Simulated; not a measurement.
# How SnSe2 absorbs and reflects light

What colour and refractive index does SnSe2 have at this level of theory?

Method: DFT, PBE, plane-wave PAW, default files, scalar-relativistic, independent-particle optical response without local fields.

### 1. Starting point

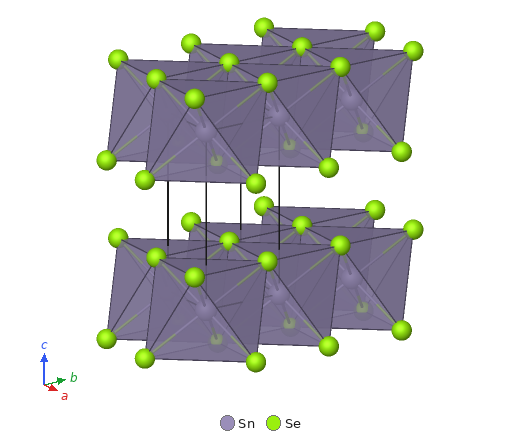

The cell as given, slightly off an axis (tin purple, selenium green). 1×2×1 cells are drawn. Some periodic images of atoms are drawn too.

Structure file:

```cif
data_structure
_symmetry_space_group_name_H-M 'P-3m1'
_symmetry_Int_Tables_number 164
_cell_length_a 3.8110
_cell_length_b 3.8110
_cell_length_c 6.1360
_cell_angle_alpha 90.000
_cell_angle_beta 90.000
_cell_angle_gamma 120.000
_cell_volume 77.18
loop_
_atom_site_label
_atom_site_type_symbol
_atom_site_symmetry_multiplicity
_atom_site_Wyckoff_symbol
_atom_site_fract_x
_atom_site_fract_y
_atom_site_fract_z
_atom_site_occupancy
Sn1 Sn 1 a 0.00000 0.00000 0.00000 1
Se1 Se 2 d 0.66667 0.33333 0.75100 1
```

### 2. Ground state and bands

First the ground state: is it a metal or has it a gap?

This step: DFT, PBE, plane-wave PAW, default files, scalar-relativistic, ground state.

The input, input.yaml:

```yaml
crystal:
  lattice:
    - [3.811, 0.0, 0.0]
    - [-1.9055, 3.3004228138, 0.0]
    - [0.0, 0.0, 6.136]
  atoms:
    - { symbol: Sn, position: [0.0, 0.0, 0.0] }
    - { symbol: Se, position: [0.6666666667, 0.3333333333, 0.751] }
    - { symbol: Se, position: [0.3333333333, 0.6666666667, 0.249] }
kpoints:
  mp_grid: { grid: [7, 7, 4] }
  band_path:
    path:
      - [[0.0, 0.0, 0.0], [0.5, 0.0, 0.0], [0.33333333, 0.33333333, 0.0], [0.0, 0.0, 0.0], [0.0, 0.0, 0.5], [0.5, 0.0, 0.5], [0.33333333, 0.33333333, 0.5], [0.0, 0.0, 0.5]]
      - [[0.5, 0.0, 0.5], [0.5, 0.0, 0.0]]
      - [[0.33333333, 0.33333333, 0.0], [0.33333333, 0.33333333, 0.5]]
    npoints: 6
scf:
  occupations: { method: fermi_dirac, width: 0.05 }
  n_extra_bands: 7
hamiltonian:
  xc: pbe
  pseudopotentials: { kind: paw }
output:
  forces: true
  stress: true
  populations: true
  write_bands: true
  write_density: true
  write_potential: true
  elf: true
  volumetric_format: npy
```

Started as:

```bash
dft run input.yaml --threads 4 --pin off --max-ram 8192MiB --backend cpu --events-out ev --progress --plain --runs-dir out
```

Numbers of over 12 decimals in the logs are rounded to 6 here.

The program printed:

```text
scf.n_extra_bands = 7 over 23 filled bands (N_el = 46.0): the run solves 30 bands
Engine: dft, x86_64-unknown-linux-gnu
Pseudopotentials: kind: paw
Pseudopotential: Sn, paw, valence charge 14, recommended cutoff 420 eV (normal), Sn.paw
Pseudopotential: Se, paw, valence charge 16, recommended cutoff 420 eV (normal), Se.paw
Functional definition: PBE
  parameter kappa = 0.804
  parameter beta = 0.066725
  exchange = pbe_x(kappa = kappa, mu = beta*pi^2/3)
  correlation = pbe_c(beta = beta)
Crystal: 3 atoms, lattice volume = 77.178 Å³
Basis set: ecut = 420 eV, 1485 PW (Γ), exchange–correlation on 54×54×90 points (8 copies of the dense FFT grid, shifted against one another)
Bands: 30, of which v1, the nominal top of the filled ones, is band 23 counted from 1 (22 counted from 0)
Symmetry: 12 space group operations
Space group: P-3m1 (ITA 164), of the structure as read, at distance tolerance 4.3e-5 Å
k-points: 28 of 196
Non-local potential: Sn, projectors of the file, l = 0: 2, l = 1: 2, l = 2: 2, l = 3: 2
Non-local potential: Se, projectors of the file, l = 0: 2, l = 1: 2, l = 2: 3, l = 3: 1
PAW form: soft (Blöchl's): semilocal exchange-correlation on the pseudo side does not see the compensation charge
PAW one-centre angular grid: Sn, 590 points (default); XC on 64 Gauss nodes
PAW one-centre angular grid: Se, 590 points (default); XC on 64 Gauss nodes
Initial density: superposition of atomic densities (neutral atoms: chi_scale 0, normalization atom), corrected by the library's trained network
Initial wavefunctions: pseudopotential atomic-orbital guess
Functional: x = pbe(κ = 0.804, μ = 0.219515), c = pbe(β = 0.066725)
SCF iter   1: F=—  HF=-16963.271518 eV  |F-HF|=—  |Δ(HF+E_count)|=         —  Δρ=1.56e-3  dr2=2.85e-3  ethr=1.77e-3  ⟨swp⟩=6.2  Hψ=3732  notcnv=0  defer=4
preconditioner: auto → Resta (q_TF=auto, 2.503 Å⁻¹)  ε∞=2.5  [insulator: Δε(μ)=0.833 eV  Ē_g=17.449 eV  σ=0.050 eV  W_gap=1.00  n_scr=22 (ndim 8)  ℏωp=21.6 eV  f_vac=0.080  D(μ)=0.00/eV (n_scr^D=0)  ε∞_Penn≈2.5]
SCF iter   2: F=—  HF=-16963.270253 eV  |F-HF|=—  |Δ(HF+E_count)|=   1.26e-3  Δρ=7.06e-4  dr2=2.35e-4  ethr=6.19e-6  ⟨swp⟩=2.8  Hψ=1707  notcnv=0  defer=39
SCF iter   3: F=—  HF=-16963.270337 eV  |F-HF|=—  |Δ(HF+E_count)|=   8.38e-5  Δρ=3.63e-4  dr2=5.33e-5  ethr=5.12e-7  ⟨swp⟩=2.0  Hψ=1424  notcnv=0  defer=39
SCF iter   4: F=—  HF=-16963.270381 eV  |F-HF|=—  |Δ(HF+E_count)|=   4.38e-5  Δρ=8.76e-5  dr2=3.84e-6  ethr=1.16e-7  ⟨swp⟩=2.0  Hψ=1007  notcnv=0  defer=39
SCF iter   5: F=—  HF=-16963.270385 eV  |F-HF|=—  |Δ(HF+E_count)|=   4.10e-6  Δρ=1.71e-5  dr2=2.33e-7  ethr=8.34e-9  ⟨swp⟩=3.0  Hψ=1307  notcnv=0  defer=39
SCF iter   6: F=-16963.270385 eV  HF=-16963.270385 eV  |F-HF|=2.36e-8  |Δ(HF+E_count)|=   2.92e-7  Δρ=5.35e-6  dr2=2.66e-8  ethr=2.17e-10  ⟨swp⟩=12.5  Hψ=6680  notcnv=0
SCF 1 converged in 6 iterations: F = -16963.270385 eV  dr2 = 2.66e-8
  greatest PAW one-centre occupation: 1.000 electrons in one spin orbital (limit 2), on the Se atom at site 2 (counted from 0), in its partial waves of l = 2
NSCF: frozen V_eff on 57 k-points
SCF converged after 6 iterations
Free energy (F): -16963.270385 eV
Harris-Foulkes:  -16963.270385 eV  (|F-HF|=2.36e-8)
Internal energy: -16963.270361 eV  (E = F + TS)
E sigma→0 (E₀):  -16963.270373 eV
Entropy (-TS):   -0.000024 eV (-0.008 meV/atom)
Fermi energy:    8.525652 eV
--- Per-component energies (eV) ---
  E_band       = -857.711874
  E_kinetic    = 426.748278
  E_local      = -6101.138425  (includes V_loc(G=0)·N_el)
  E_nonlocal   = -1222.494130
  E_hartree    = 3128.185287
  E_xc         = -590.531946
  E_vxc        = -292.290585  (∫ρ·V_xc dr)
  E_paw        = -7963.843581  (= ΣΔE_a)
  E_vpaw       = 75.096514  (= ΣTr[D̂ρ^β])
  E_aug_tail   = -0.001222  (compensation charges beyond the density's cutoff)
  E_ewald      = -4640.194622
  E_smearing   = -0.000024  (= −TS)
  E_closure    = -0.000000  (closes the sum)
  Σ components = -16963.270385   (vs F -16963.270385, Δ=0.00e0)
--- Forces (eV/Å), atoms counted from 1 ---
  atom   1  Sn    -0.00000000     0.00000000     0.00000000
  atom   2  Se    -0.00000000    -0.00000000    -0.78568795
  atom   3  Se     0.00000000     0.00000000     0.78568795
  max |Σ_I F_I| component: 5.30e-31 eV/Å
--- Stress (GPa, compression-positive) ---
        5.056487      -0.000000      -0.000000
       -0.000000       5.056487       0.000000
       -0.000000       0.000000       6.524640
  P = ⅓ Tr σ = 5.5459 GPa (55.459 kbar)
--- Band table (eV; the first three rows and the last of 28) ---
  k-point 0: bands = [... 19 lower, 7.4156, 7.7213, 7.7213, 8.1061, 9.2097, 11.0659, 12.7591, 12.7591, ... 3 higher]
  k-point 1: bands = [... 19 lower, 7.3627, 7.3627, 7.8049, 7.8049, 10.0605, 11.0714, 12.6201, 12.6201, ... 3 higher]
  k-point 2: bands = [... 19 lower, 7.3250, 7.3250, 7.8743, 7.8743, 10.5656, 11.0372, 12.4888, 12.4888, ... 3 higher]
  k-point 27: bands = [... 19 lower, 4.0827, 4.7682, 7.5822, 7.7661, 10.5557, 12.6995, 13.2128, 14.3519, ... 3 higher]
--- Löwdin populations: 3 sites ---
  site symbol       q [e]
     0     Sn     13.3432
     1     Se     16.2630
     2     Se     16.2630
  spilling = 0.002842 (of n_electrons = 46.000000)
```

Run time: 1.2 s. Hardware: 4 threads of Intel Xeon Platinum 8488C (Sapphire Rapids), shared host; peak memory 0.48 GiB.

Reading the cycles: dr2 is the Hartree energy of the density residual (eV), the measure of convergence; HF is the Harris–Foulkes estimate of the energy, which meets the free energy F at convergence.

This step gave:

| Item | Value |
| --- | --- |
| free energy | -16963.2704 eV |
| Fermi energy | 8.526 eV |
| gap by band count | 0.8143 eV |
| electrons | 46 |
| symmetry operations | 12 |
| pressure | 5.546 GPa |
| volume | 77.18 Å³ |
| gap on the path | 0.7342 eV |
| least direct gap on the path | 1.104 eV |

There is a gap, 0.73 eV on the path, so no carriers' term is needed. The cell is left with a pressure of 5.5 GPa and forces up to 0.79 eV/Å, as it stands unrelaxed at this level.

Electronic bands along the path, in eV, zero at the Fermi level; v1 is the highest filled band, c1 the lowest empty one:

| point | v4 | v3 | v2 | v1 | c1 | c2 | c3 | c4 |
| --- | --- | --- | --- | --- | --- | --- | --- | --- |
| Γ | -1.11 | -0.80 | -0.80 | -0.42 | 0.68 | 2.54 | 4.23 | 4.23 |
| M | -3.32 | -3.09 | -1.61 | -0.72 | 0.74 | 3.39 | 5.04 | 5.08 |
| K | -4.12 | -3.76 | -1.94 | -1.94 | 1.02 | 6.25 | 6.25 | 6.82 |
| Γ | -1.11 | -0.80 | -0.80 | -0.42 | 0.68 | 2.54 | 4.23 | 4.23 |
| A | -1.20 | -1.20 | -0.65 | -0.65 | 2.04 | 2.51 | 3.96 | 3.96 |
| L | -2.92 | -2.40 | -1.25 | -1.11 | 0.46 | 3.86 | 4.44 | 5.43 |
| H | -4.62 | -4.13 | -0.78 | -0.78 | 2.14 | 4.34 | 4.34 | 5.84 |
| A | -1.20 | -1.20 | -0.65 | -0.65 | 2.04 | 2.51 | 3.96 | 3.96 |
| jump to L | -2.92 | -2.40 | -1.25 | -1.11 | 0.46 | 3.86 | 4.44 | 5.43 |
| M | -3.32 | -3.09 | -1.61 | -0.72 | 0.74 | 3.39 | 5.04 | 5.08 |
| jump to K | -4.12 | -3.76 | -1.94 | -1.94 | 1.02 | 6.25 | 6.25 | 6.82 |
| H | -4.62 | -4.13 | -0.78 | -0.78 | 2.14 | 4.34 | 4.34 | 5.84 |

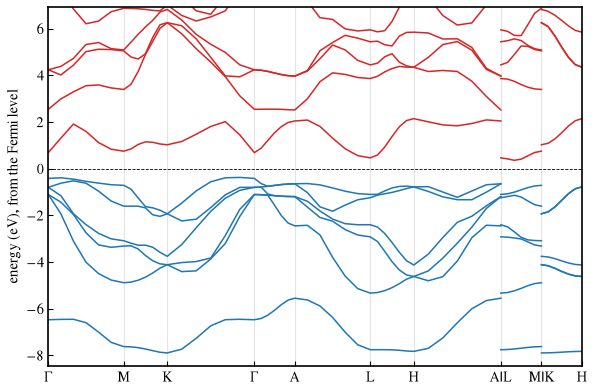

Electronic bands along the path; lines of filled and empty bands in two colours.

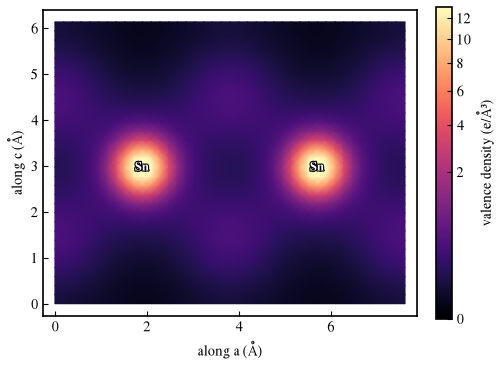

Valence density in the ac plane at fractional y = 0.000, with atoms of Sn within 0.2 Å of it. It is the smooth field of the valence electrons, not physical close to the nuclei. The map starts off the cell's origin, so that atoms lie inside it. The colour scale is stretched toward low values.

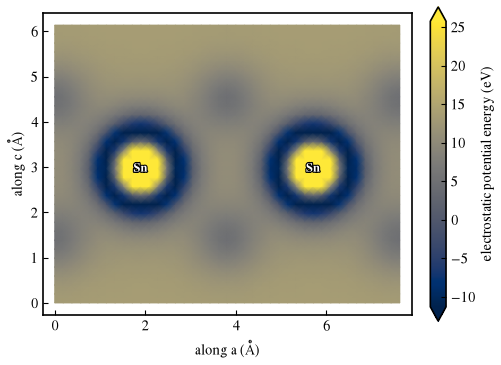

Electrostatic potential energy in the ac plane at fractional y = 0.000, with atoms of Sn within 0.2 Å of it. With pseudopotentials it is smooth inside the atoms' cores, unlike the true potential. The map starts off the cell's origin, so that atoms lie inside it.

### 3. Spectrum

The spectrum is a sum over vertical transitions between filled and empty bands at the fixed density, so many empty bands are needed.

This step: DFT, PBE, plane-wave PAW, default files, scalar-relativistic, independent-particle optical response without local fields.

input.yaml, the sections that differ from step 2:

```yaml
kpoints:
  mp_grid: { grid: [7, 7, 4] }
scf:
  occupations: { method: fixed }
output:
  optics:
    e_range: [0, 22]
    de: 0.05
    sigma: 0.2
    nscf_kmesh: { grid: [12, 12, 5] }
    bands: { spectra_wanted_up_to: 22 }
# crystal, hamiltonian: as in step 2
```

The program printed:

```text
[...]
Crystal: 3 atoms, lattice volume = 77.178 Å³
Basis set: ecut = 420 eV, 1485 PW (Γ)
Bands: 28, of which v1, the nominal top of the filled ones, is band 23 counted from 1 (22 counted from 0)
Symmetry: 12 space group operations
[...]
k-points: 28 of 196
[...]
SCF iter   1: F=—  HF=-16963.271566 eV  |F-HF|=—  |Δ(HF+E_count)|=         —  Δρ=1.54e-3  dr2=2.70e-3  ethr=1.77e-3  ⟨swp⟩=5.0  Hψ=2861  notcnv=0  defer=82
[...]
SCF iter   9: F=-16963.270390 eV  HF=-16963.270390 eV  |F-HF|=3.64e-12  |Δ(HF+E_count)|=  9.09e-11  Δρ=3.96e-8  dr2=1.03e-12  ethr=1.00e-12  ⟨swp⟩=8.5  Hψ=3409  notcnv=0
SCF 1 converged in 9 iterations: F = -16963.270390 eV  dr2 = 1.03e-12
[...]
NSCF: frozen V_eff on 81 k-points
[...]
output.optics: what the bands over the 67 summed would add to eps1, eps2 and the energy-loss function is held between a lower and an upper bound (6 Lanczos steps). eps1, eps2 and their loss function (loss_summed_bands) are given on every row as the summed bands alone make them. Along an axis, on a row where the two bounds hold the loss function to about 1 % of the greater of itself and 0.5 % of |1/eps|, its cell (loss_completed) is given, with the completed eps1 and eps2 that it is formed of (a cell that is left empty reads nan in the table and null in the record). The two bounds hold it so along every axis on all 441 rows up to 22.000 eV. [rest of the remark cut]
SCF converged after 9 iterations
Free energy (F): -16963.270390 eV
[...]
Internal energy: -16963.270390 eV  (E = F + TS)
E sigma→0 (E₀):  -16963.270390 eV
Fermi energy:    8.106149 eV
[...]
--- Band table (eV; the first three rows and the last of 28) ---
  k-point 0: bands = [... 19 lower, 7.4156, 7.7214, 7.7214, 8.1061, 9.2098, 11.0660, 12.7591, 12.7591, ... 1 higher]
  k-point 1: bands = [... 19 lower, 7.3628, 7.3628, 7.8049, 7.8049, 10.0606, 11.0715, 12.6202, 12.6202, ... 1 higher]
  k-point 2: bands = [... 19 lower, 7.3251, 7.3251, 7.8743, 7.8743, 10.5656, 11.0373, 12.4888, 12.4888, ... 1 higher]
  k-point 27: bands = [... 19 lower, 4.0827, 4.7682, 7.5822, 7.7661, 10.5558, 12.6996, 13.2128, 14.3520, ... 1 higher]
```

Run time: 34 s. Hardware: 4 threads; peak memory 1.3 GiB; 2.2 min of CPU time.

This step gave:

```
electronic dielectric constant ε∞, mean over x, y and z (by symmetry where fewer were run)                                                          : 11.52
absorption onset, first axis (α over 10⁴ cm⁻¹, or the direct gap if that lies higher)                                                               : 1.237 eV
main peak of Im epsilon, first axis                                                                                                                 : 3.877 eV
centre of weight of the strongest loss peak in the window                                                                                           : 17.44 eV
photocurrent from vertical transitions in a film 500 nm thick on a perfect mirror (two passes), AM1.5G, no front reflection, all carriers collected : 39.62 mA/cm²
least direct gap on the mesh                                                                                                                        : 1.104 eV
bands summed                                                                                                                                        : 67
spectra valid up to                                                                                                                                 : 32.58 eV
program's estimate of the k-sum error in Im epsilon                                                                                                 : 0.12 %
electrons in the f-sum                                                                                                                              : 23.82
```

The Im ε has structure finer than the step of the table below, so its rows give means over 2 eV, whole bins alone (the curve runs from 0 to 22 eV). Peaks (eV: height): E ∥ x or y 3.9: 18.0, 8.4: 5.23; E ∥ z 1.9: 10.0, 5.1: 17.1, 8.4: 5.72.

The Im ε by photon energy; means over each step:

| photon energy (eV) | E ∥ x or y | E ∥ z |
| --- | --- | --- |
| 2 | 4.34 | 6.11 |
| 4 | 15.5 | 6.87 |
| 6 | 8.81 | 12.3 |
| 8 | 3.71 | 4.37 |
| 10 | 2.26 | 2.76 |
| 12 | 1.13 | 1.17 |
| 14 | 0.760 | 0.605 |
| 16 | 0.371 | 0.368 |
| 18 | 0.266 | 0.275 |
| 20 | 0.183 | 0.183 |

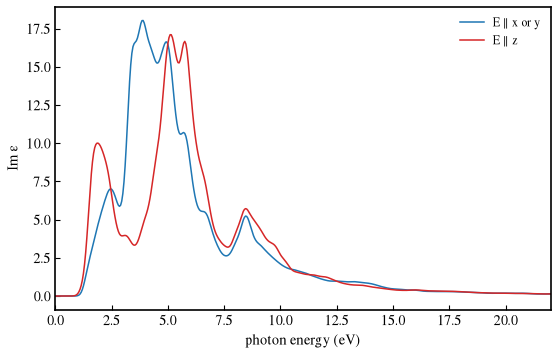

Im ε, plotted against photon energy.

The Re ε by photon energy:

| photon energy (eV) | E ∥ x or y | E ∥ z |
| --- | --- | --- |
| 0 | 11.7 | 11.1 |
| 1 | 13.1 | 13.3 |
| 2 | 14.9 | 9.38 |
| 3 | 16.4 | 6.97 |
| 4 | 6.17 | 10.9 |
| 5 | -1.24 | 8.99 |
| 6 | -5.62 | -4.70 |
| 7 | -3.78 | -4.33 |
| 8 | -0.327 | -0.0829 |
| 9 | -2.38 | -2.41 |
| 10 | -2.05 | -2.78 |
| 11 | -1.47 | -1.72 |
| 12 | -1.08 | -1.29 |
| 13 | -0.676 | -0.950 |
| 14 | -0.630 | -0.654 |
| 15 | -0.415 | -0.378 |
| 16 | -0.187 | -0.120 |
| 17 | 0.0185 | 0.0171 |
| 18 | 0.127 | 0.120 |
| 19 | 0.219 | 0.235 |
| 20 | 0.348 | 0.353 |
| 21 | 0.410 | 0.427 |
| 22 | 0.512 | 0.526 |

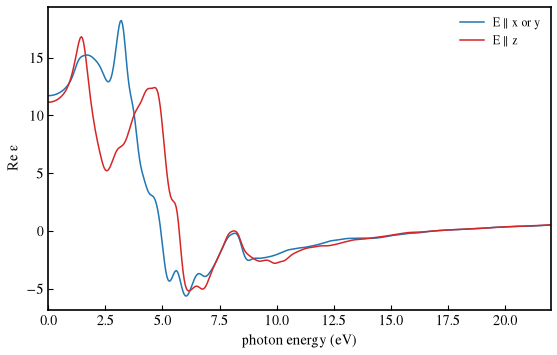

Re ε, plotted against photon energy.

Loss function −Im 1/ε at q → 0 against energy loss; read off at these points:

| energy loss (eV) | E ∥ x or y | E ∥ z |
| --- | --- | --- |
| 0 | 0 | 0 |
| 1 | 1.6e-4 | 9.2e-4 |
| 2 | 0.0210 | 0.0532 |
| 3 | 0.0214 | 0.0615 |
| 4 | 0.0506 | 0.0353 |
| 5 | 0.0604 | 0.0467 |
| 6 | 0.0816 | 0.0655 |
| 7 | 0.132 | 0.115 |
| 8 | 0.284 | 0.244 |
| 9 | 0.196 | 0.170 |
| 10 | 0.244 | 0.180 |
| 11 | 0.340 | 0.286 |
| 12 | 0.465 | 0.387 |
| 13 | 0.704 | 0.514 |
| 14 | 0.768 | 0.763 |
| 15 | 1.20 | 1.32 |
| 16 | 2.10 | 2.30 |
| 17 | 3.38 | 3.12 |
| 18 | 3.07 | 3.03 |
| 19 | 2.28 | 2.12 |
| 20 | 1.20 | 1.15 |
| 21 | 0.848 | 0.779 |
| 22 | 0.495 | 0.465 |

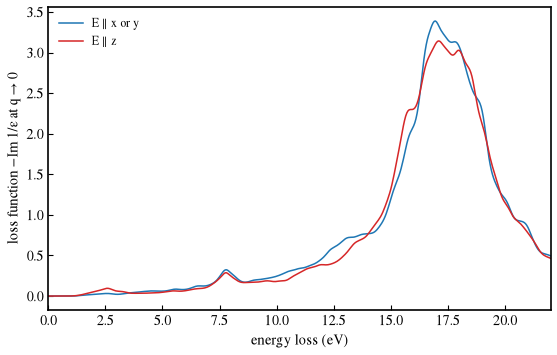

Loss function −Im 1/ε at q → 0, plotted against energy loss.

Values under 1 per cm are given as 1. Table of absorption coefficient by photon energy:

| photon energy (eV) | E ∥ x or y (1/cm) | E ∥ z (1/cm) |
| --- | --- | --- |
| 0.00 | 1 | 1 |
| 2.00 | 1.4e5 | 2.9e5 |
| 4.00 | 1.0e6 | 3.1e5 |
| 6.00 | 1.7e6 | 1.9e6 |
| 8.00 | 1.1e6 | 1.2e6 |
| 10.00 | 1.6e6 | 1.8e6 |
| 12.00 | 1.4e6 | 1.5e6 |
| 14.00 | 1.3e6 | 1.2e6 |
| 16.00 | 9.0e5 | 8.4e5 |
| 18.00 | 5.3e5 | 5.5e5 |
| 20.00 | 3.1e5 | 3.0e5 |
| 22.00 | 2.2e5 | 2.1e5 |

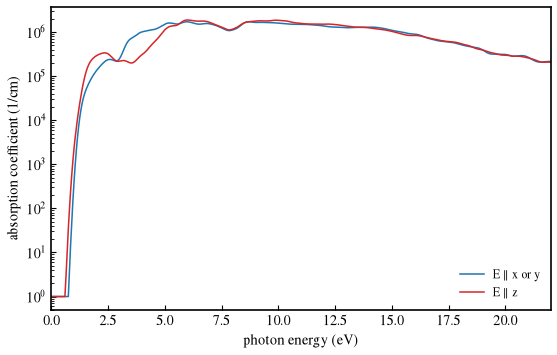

Absorption coefficient against photon energy.

The reflectivity at normal incidence has structure finer than the step of the table below, so its rows give means over 2 eV, whole bins alone (the curve runs from 0 to 22 eV). Peaks (eV: height): E ∥ x or y 6.1: 58.0, 9.9: 49.5, 14.8: 44.5; E ∥ z 1.6: 39.0, 6.9: 57.6, 10.4: 57.2.

The reflectivity at normal incidence by photon energy; means over each step:

| photon energy (eV) | E ∥ x or y (%) | E ∥ z (%) |
| --- | --- | --- |
| 2 | 35.6 | 33.0 |
| 4 | 46.1 | 32.5 |
| 6 | 54.1 | 52.4 |
| 8 | 40.9 | 39.9 |
| 10 | 47.8 | 51.6 |
| 12 | 44.2 | 49.3 |
| 14 | 40.0 | 46.3 |
| 16 | 34.8 | 32.1 |
| 18 | 17.0 | 16.9 |
| 20 | 7.17 | 7.10 |

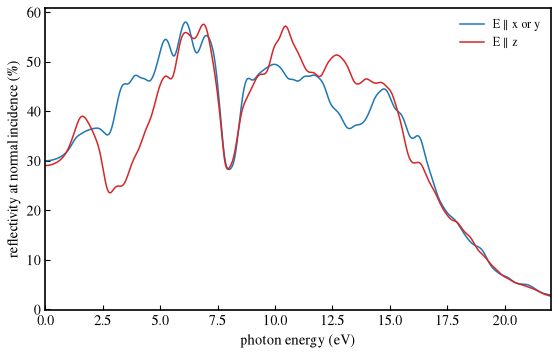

Reflectivity at normal incidence, plotted against photon energy.

At chosen wavelengths:

| wavelength (nm) | n xy | k xy | R (%) xy | 1/α xy | n z | k z | R (%) z | 1/α z |
| --- | --- | --- | --- | --- | --- | --- | --- | --- |
| 1550 | 3.53 | 0.000 | 31.2 | over 1 mm | 3.50 | 0.001 | 30.9 | 102 µm |
| 1064 | 3.74 | 0.040 | 33.4 | 2.1 µm | 3.83 | 0.104 | 34.4 | 814 nm |
| 800 | 3.91 | 0.334 | 35.4 | 190 nm | 4.12 | 0.854 | 38.9 | 75 nm |
| 450 | 3.74 | 0.815 | 35.3 | 44 nm | 2.56 | 0.871 | 23.7 | 41 nm |
| 405 | 4.25 | 0.906 | 40.1 | 36 nm | 2.76 | 0.716 | 24.7 | 45 nm |
| 308 | 3.48 | 2.500 | 47.1 | 9.8 nm | 3.41 | 0.775 | 32.0 | 32 nm |
| 193 | 1.20 | 2.344 | 53.6 | 6.6 nm | 1.61 | 2.722 | 54.7 | 5.6 nm |

Rows near the edge hang on the gap, which this functional as a rule makes too small, and phonon-assisted absorption is left out.

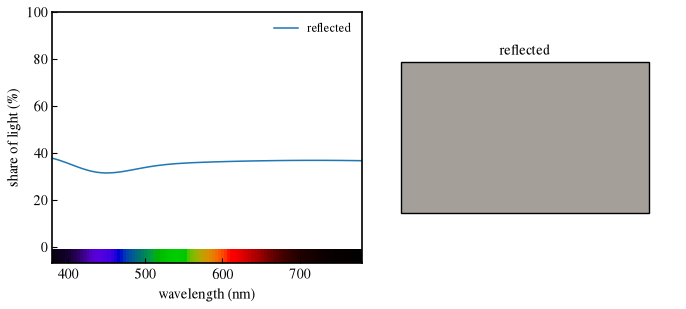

Light reflected across the visible range, with the colour that it makes of daylight (sRGB).

In reflection the computed colour is grey: x = 0.323, y = 0.341, luminous reflectivity 35 %.

The f-sum over the summed bands holds 23.8 of the cell's 46 electrons outside the frozen cores, 34 of which lie in bands more than 12 eV below the Fermi level, whose transitions come at higher energies. Up to 22 eV the strength has a mean oscillator energy of 5.1 eV, well above the main peak, so higher transitions carry much of it.

(Continued in part 2 of 2.)

[Logs are printed without paths, hosts, clocks, repeated set-up lines and the standing remarks that a program may print on its own settings, such as how far it seeks lower states.]

[Hosts, paths, dates, database ids (printed as entryN), source tags and the programs' standing remarks are cut or masked in the printed files.]
